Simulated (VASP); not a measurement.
# The crystal structure of NiSi₂

NiSi₂ (space group R3̄m, No. 166), with a = 3.760 Å and c = 9.188 Å. The picture shows the structure after relaxing cell and atoms with PBEsol+U in VASP.

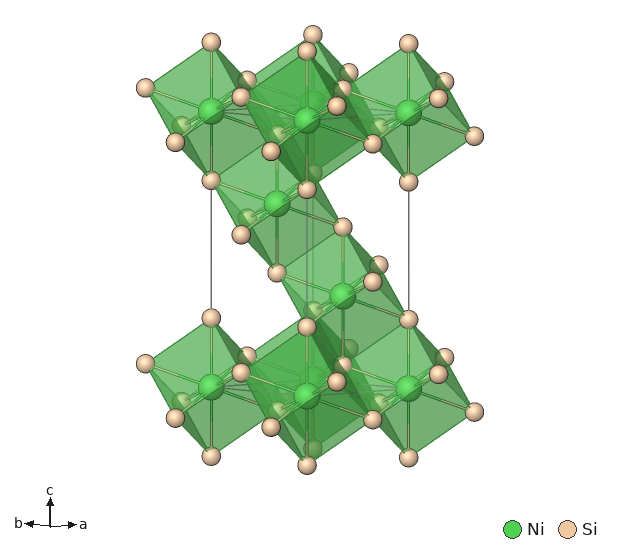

The Ni atoms sit inside the shaded polyhedra. The frame is the conventional cell. Atoms beyond the cell are drawn where they complete the neighbours of those inside.

Each Ni has eight Si neighbours, 2.30 Å away, at the corners of a regular cube. The NiSi₈ cubes share edges with one another. Each Si is bound to four Ni. Taken together, the bonds run through the whole crystal in three dimensions.

With 3 formula units in a cell of 112.5 Å³ the density is 5.09 g/cm³.

Run time: 89 s on 8 MPI ranks of AMD EPYC 9R45 (Zen 5), shared host (VASP, cell relaxation, PBEsol+U, spin-polarised, Si2Ni, 6 atoms, k-mesh 10×10×10, cutoff 450 eV).
